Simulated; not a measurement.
## Geometry relaxation, with input and output: C$_{2}$H$_{6}$ClGa

C$_{2}$H$_{6}$ClGa, computed with RKS PBE0-D4/def2-SVP.

The input holds or restrains some coordinates. Figures and captions count atoms from 1; the log counts them from 0 in places.

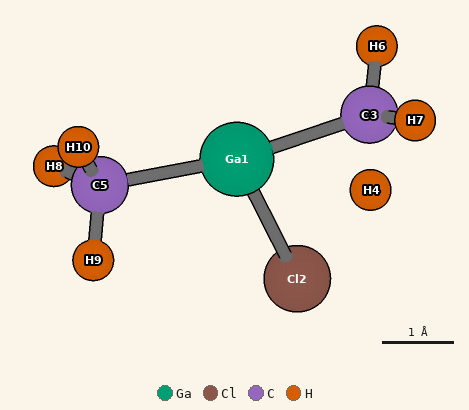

Figure 1. The starting structure (ball-and-stick view, seen at a tilt; atoms are numbered from 1 in the order of the input). Sticks mark near contacts. Bond lengths as drawn: Cl–Ga 2.61 Å, C–Ga 2.02 to 2.06 Å and C–H 1.09 Å.

## Input
```yaml
crystal:
  periodic: [false, false, false]
  atoms:
    - {symbol: Ga, position_ang: [-0.035900, 0.055500, 0.129300]}
    - {symbol: Cl, position_ang: [0.415900, -0.648900, -2.347300]}
    - {symbol: C, position_ang: [-0.215700, 1.825400, -0.819200]}
    - {symbol: H, position_ang: [0.086600, 1.029600, -1.915900]}
    - {symbol: C, position_ang: [0.088700, -1.545500, 1.424700]}
    - {symbol: H, position_ang: [-1.215000, 2.256900, -0.823400]}
    - {symbol: H, position_ang: [0.526900, 2.577700, -0.560000]}
    - {symbol: H, position_ang: [-0.774700, -2.198100, 1.269300]}
    - {symbol: H, position_ang: [0.991700, -2.106000, 1.168000]}
    - {symbol: H, position_ang: [0.131400, -1.246700, 2.474600]}
basis:
  gaussian: {orbitals: def2-SVP}
hamiltonian: {xc: pbe0, dispersion: d4}
relax: {f_tol: 0.04, max_steps: 150, escape_saddle: false, constraints: [{distance: [1, 3]}, {distance: [0, 1]}, {distance: [2, 3]}]}
```

Run on 4 threads of Arm Neoverse V1, 23 GiB of memory available, shared host.

Run as:
```bash
dft run in.yaml --threads 4 --pin off --events-out ev --progress --plain --max-ram 9574MiB
```

## Output
```
Functional definition: PBE0
  name "PBE0"
  cite "Adamo & Barone, J. Chem. Phys. 110, 6158 (1999) doi:10.1063/1.478522"
  cite "Perdew, Burke & Ernzerhof, Phys. Rev. Lett. 77, 3865 (1996) doi:10.1103/PhysRevLett.77.3865"
  parent pbe
  parameter a = 0.25
  parameter kappa = 0.804
  parameter beta = 0.06672455060314922
  exchange = (1 - a)*pbe_x(kappa = kappa, mu = beta*pi^2/3) + a*exact_x
  correlation = pbe_c(beta = beta)
1160 factors; integrals over basis functions are off by at most 3.6e-4 eV
mean field evaluation 1: about -67036.8263 eV, gradient 6.2e1 eV
mean field evaluation 2: about -67031.2289 eV, gradient 7.6e1 eV
mean field evaluation 4: about -67046.1261 eV, gradient 3.8e0 eV
mean field evaluation 8: about -67046.1724 eV, gradient 6.3e-2 eV
mean field -67046.17241480 eV, -2463.9013907160 hartree, gradient 2.9e-5 eV, S^2 0.000000; 0 other end points of the search recorded, 0 dependent functions left out
the calculation of the forces begins
reference -67046.17244361 eV, -2463.9013917746 hartree; 33, 33 occupied and 75, 75 virtual orbitals, 1160 factors
relax step   1: F+E_penalty+E_count = -67046.34029982 eV  Δ(F+E_penalty+E_count) = +0.000e0 eV  max|allowed force component| = 1.042e0 eV/Å  Δτ_max = 0.0000 Å  (26 SCF iters, accepted)
  distance Cl 1 - H 3 held at 1.764060 Å   reaction = -1.3798e0 eV/Å
  distance Ga 0 - Cl 1 held at 2.614163 Å   reaction = +1.3189e0 eV/Å
  distance C 2 - H 3 held at 1.388321 Å   reaction = +2.9764e0 eV/Å
these checks for a lower state are left out or cut short: starts, cluster_reference, orbital_swaps, neighbouring_geometries, increment
1160 factors; integrals over basis functions are off by at most 3.7e-4 eV
mean field evaluation 16: about -67046.2657 eV, gradient 7.0e0 eV
mean field -67046.32414402 eV, -2463.9069666619 hartree, gradient 1.9e-5 eV, S^2 0.000000; 0 other end points of the search recorded, 0 dependent functions left out
the calculation of the forces begins
reference -67046.32417260 eV, -2463.9069677124 hartree; 33, 33 occupied and 75, 75 virtual orbitals, 1160 factors
relax step   2: F+E_penalty+E_count = -67046.49511585 eV  Δ(F+E_penalty+E_count) = -1.548e-1 eV  max|allowed force component| = 5.957e-1 eV/Å  Δτ_max = 0.1425 Å  (29 SCF iters, accepted)
  distance Cl 1 - H 3 held at 1.764060 Å   reaction = -1.4871e0 eV/Å
  distance Ga 0 - Cl 1 held at 2.614163 Å   reaction = +1.4338e0 eV/Å
  distance C 2 - H 3 held at 1.388321 Å   reaction = +2.5373e0 eV/Å
these checks for a lower state are left out or cut short: starts, cluster_reference, orbital_swaps, neighbouring_geometries, increment
1160 factors; integrals over basis functions are off by at most 4.0e-4 eV
mean field -67046.34502299 eV, -2463.9077339500 hartree, gradient 1.3e-5 eV, S^2 0.000000; 0 other end points of the search recorded, 0 dependent functions left out
the calculation of the forces begins
reference -67046.34505151 eV, -2463.9077349980 hartree; 33, 33 occupied and 75, 75 virtual orbitals, 1160 factors
relax step   3: F+E_penalty+E_count = -67046.51746353 eV  Δ(F+E_penalty+E_count) = -2.235e-2 eV  max|allowed force component| = 1.294e-1 eV/Å  Δτ_max = 0.0477 Å  (30 SCF iters, accepted)
  distance Cl 1 - H 3 held at 1.764060 Å   reaction = -1.5616e0 eV/Å
  distance Ga 0 - Cl 1 held at 2.614163 Å   reaction = +1.4801e0 eV/Å
  distance C 2 - H 3 held at 1.388321 Å   reaction = +2.5000e0 eV/Å
these checks for a lower state are left out or cut short: starts, cluster_reference, orbital_swaps, neighbouring_geometries, increment
1160 factors; integrals over basis functions are off by at most 4.0e-4 eV
mean field evaluation 32: about -67046.3488 eV, gradient 8.5e-2 eV
mean field -67046.34878021 eV, -2463.9078720252 hartree, gradient 1.0e-5 eV, S^2 0.000000; 0 other end points of the search recorded, 0 dependent functions left out
the calculation of the forces begins
reference -67046.34880877 eV, -2463.9078730747 hartree; 33, 33 occupied and 75, 75 virtual orbitals, 1160 factors
relax step   4: F+E_penalty+E_count = -67046.52098787 eV  Δ(F+E_penalty+E_count) = -3.524e-3 eV  max|allowed force component| = 3.623e-2 eV/Å  Δτ_max = 0.0197 Å  (30 SCF iters, accepted)
  distance Cl 1 - H 3 held at 1.764060 Å   reaction = -1.5280e0 eV/Å
  distance Ga 0 - Cl 1 held at 2.614163 Å   reaction = +1.4383e0 eV/Å
  distance C 2 - H 3 held at 1.388321 Å   reaction = +2.5112e0 eV/Å
```

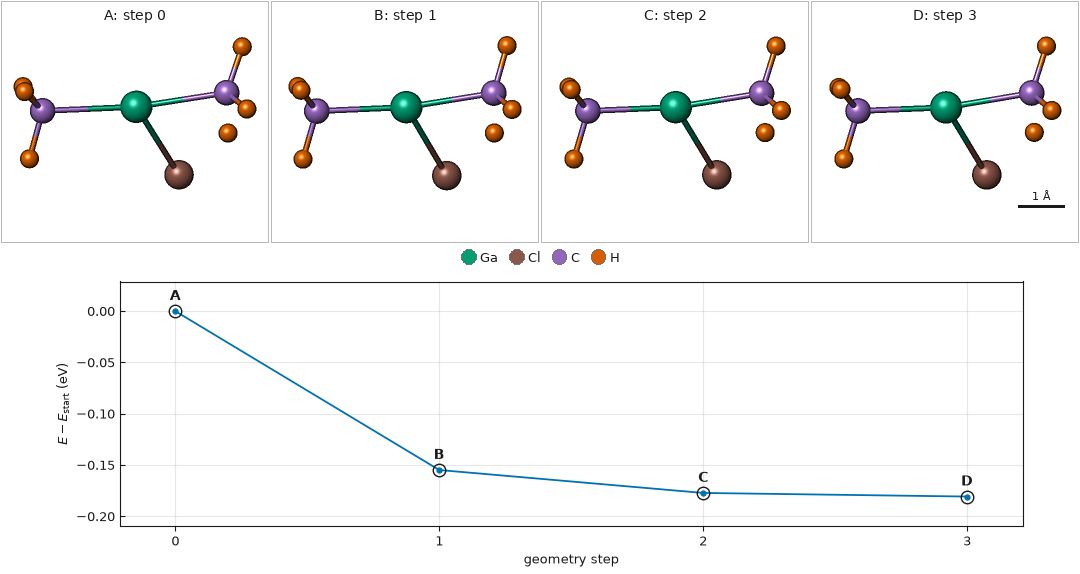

Figure 2. Frames of the restrained relaxation (ball-and-stick view, seen at a tilt) above the curves, on which the letters mark them (the first geometry is step 0 here and step 1 in the log).

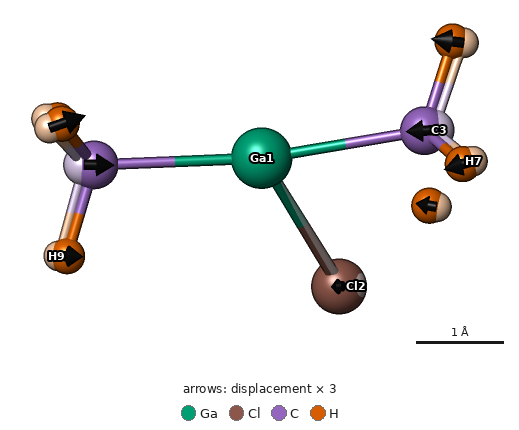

Figure 3. Start (faint) and end (solid) with the displacements as black arrows, magnified 3 times (ball-and-stick view, seen at a tilt). The two geometries are laid on each other by the best rigid fit. After 3 geometry steps the energy has fallen by 0.181 eV. The largest force component goes from 1 to 0.036 eV/Å. The largest move after the best rigid fit is that of H10, 0.15 Å. Largest moves by element: H 0.15 Å, C 0.12 Å, Cl 0.05 Å, Ga 0.01 Å. Among the contacts that change: Ga1–C5 2.063 → 1.938 Å, Ga1–C3 2.016 → 1.915 Å, C3–H6 1.088 → 1.101 Å. (Atoms are counted from 1 in the order of the input.)

```
1160 factors; integrals over basis functions are off by at most 4.0e-4 eV
mean field -67046.34878021 eV, -2463.9078720252 hartree, gradient 1.0e-5 eV, S^2 0.000000; 1 other end points of the search recorded, 0 dependent functions left out
the calculation of the forces begins
reference -67046.34880877 eV, -2463.9078730747 hartree; 33, 33 occupied and 75, 75 virtual orbitals, 1160 factors
Total energy: -67046.52101643 eV, -2463.9142015896 hartree
Atom 0 at    -0.022978     0.049609     0.129630 Å, force     0.235669    -0.406906    -1.354523 eV/Å
Atom 1 at     0.406841    -0.702115    -2.336950 Å, force     0.052968    -1.017121     0.950205 eV/Å
Atom 2 at    -0.206829     1.741065    -0.749700 Å, force     0.505238    -1.381867    -2.024045 eV/Å
Atom 3 at     0.070037     0.964404    -1.866650 Å, force    -0.800786     2.859699     2.428926 eV/Å
Atom 4 at     0.088477    -1.453221     1.347967 Å, force    -0.005367     0.028878     0.005026 eV/Å
Atom 5 at    -1.219314     2.171987    -0.725759 Å, force     0.036233    -0.011542    -0.003259 eV/Å
Atom 6 at     0.561917     2.486696    -0.495588 Å, force    -0.030613    -0.024436    -0.013215 eV/Å
Atom 7 at    -0.770170    -2.117011     1.165367 Å, force     0.007192    -0.015133     0.004301 eV/Å
Atom 8 at     1.009762    -2.013831     1.133722 Å, force    -0.000795    -0.016464     0.012773 eV/Å
Atom 9 at     0.082158    -1.127684     2.398062 Å, force     0.000260    -0.015107    -0.006188 eV/Å
Dipole moment:    -0.138735     0.080866     1.005537 e Å
```

## Trajectory as extended XYZ (Å, eV, eV/Å), 4 frames, from step=1 to step=4
```
10
Properties=species:S:1:pos:R:3:forces:R:3 step=1 energy=-67046.34030
Ga   -0.0359    0.0555    0.1293    0.2214  -0.4168  -1.1351
Cl    0.4159   -0.6489   -2.3473    0.0418  -1.1117   1.0562
C    -0.2157    1.8254   -0.8192    0.7682  -2.7349  -1.7697
H     0.0866    1.0296   -1.9159   -0.8867   2.9377   2.5549
C     0.0887   -1.5455    1.4247   -0.0267   1.0422  -0.8929
H    -1.2150    2.2569   -0.8234   -0.4301   0.0251   0.0643
H     0.5269    2.5777   -0.5600    0.3560   0.1750   0.1801
H    -0.7747   -2.1981    1.2693   -0.2234  -0.0676  -0.1135
H     0.9917   -2.1060    1.1680    0.1954  -0.0713  -0.1088
H     0.1314   -1.2467    2.4746   -0.0159   0.2222   0.1645
10
Properties=species:S:1:pos:R:3:forces:R:3 step=2 energy=-67046.49512
Ga   -0.0315    0.0500    0.1212    0.2676  -0.3819  -1.2789
Cl    0.4224   -0.7054   -2.3399    0.0160  -0.9304   1.0111
C    -0.2092    1.7716   -0.7837    0.5408  -2.0768  -1.5744
H     0.0812    0.9612   -1.8728   -0.8201   2.9975   2.2712
C     0.0894   -1.4792    1.3615   -0.0220   0.5197  -0.3180
H    -1.2259    2.1856   -0.7290   -0.0211   0.0157  -0.1002
H     0.5478    2.5066   -0.4788    0.0596   0.0329  -0.0829
H    -0.7852   -2.1225    1.1931   -0.0152  -0.0656   0.0288
H     1.0033   -2.0416    1.1265    0.0002  -0.0397   0.0218
H     0.1076   -1.1264    2.4020   -0.0059  -0.0714   0.0215
10
Properties=species:S:1:pos:R:3:forces:R:3 step=3 energy=-67046.51746
Ga   -0.0253    0.0471    0.1387    0.2479  -0.3285  -1.5206
Cl    0.4099   -0.6964   -2.3294    0.0644  -1.0742   0.9124
C    -0.2061    1.7349   -0.7532    0.4875  -1.2727  -2.0195
H     0.0734    0.9764   -1.8819   -0.8081   2.7700   2.5580
C     0.0883   -1.4558    1.3495   -0.0061   0.0588   0.0449
H    -1.2220    2.1617   -0.7271    0.0883   0.0025   0.0023
H     0.5615    2.4801   -0.4885   -0.0804  -0.0265  -0.0245
H    -0.7777   -2.1109    1.1695    0.0264  -0.0291   0.0288
H     1.0074   -2.0162    1.1249   -0.0216  -0.0269   0.0355
H     0.0905   -1.1210    2.3975    0.0017  -0.0733  -0.0173
10
Properties=species:S:1:pos:R:3:forces:R:3 step=4 energy=-67046.52099
Ga   -0.0230    0.0496    0.1296    0.2357  -0.4069  -1.3545
Cl    0.4068   -0.7021   -2.3369    0.0530  -1.0171   0.9502
C    -0.2068    1.7411   -0.7497    0.5052  -1.3819  -2.0240
H     0.0700    0.9644   -1.8666   -0.8008   2.8597   2.4289
C     0.0885   -1.4532    1.3480   -0.0054   0.0289   0.0050
H    -1.2193    2.1720   -0.7258    0.0362  -0.0115  -0.0033
H     0.5619    2.4867   -0.4956   -0.0306  -0.0244  -0.0132
H    -0.7702   -2.1170    1.1654    0.0072  -0.0151   0.0043
H     1.0098   -2.0138    1.1337   -0.0008  -0.0165   0.0128
H     0.0822   -1.1277    2.3981    0.0003  -0.0151  -0.0062
```

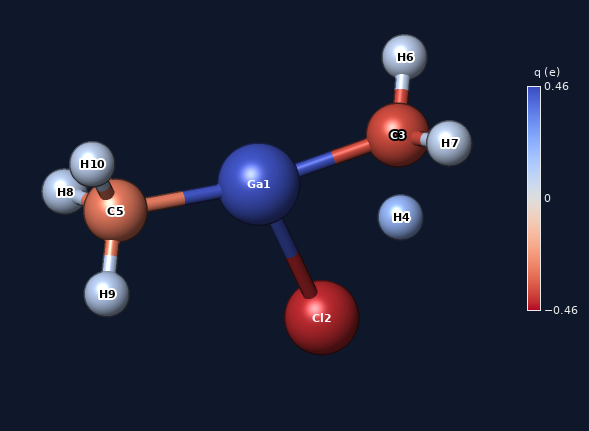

Figure 4. Mulliken charges, as the colour of each atom (ball-and-stick view, seen at a tilt; atoms are numbered from 1 in the order of the input). By element: Ga +0.44, Cl −0.43, C −0.38 to −0.29 and H +0.09 to +0.19 e.

## Summary

```tsv
quantity	value
outcome	converged under the restraints of the input
total energy	−67046.5210 eV
mean-field energy	−67046.3488 eV
dispersion energy	−0.1722 eV
SCF solution under orbital rotations	stable
largest force (length of the vector) at the end, held atoms and coordinates included	3.837 eV/Å
dipole moment	4.89 D
wall time	9.5 s (CPU time 33 s)
peak memory	0.26 GiB
```
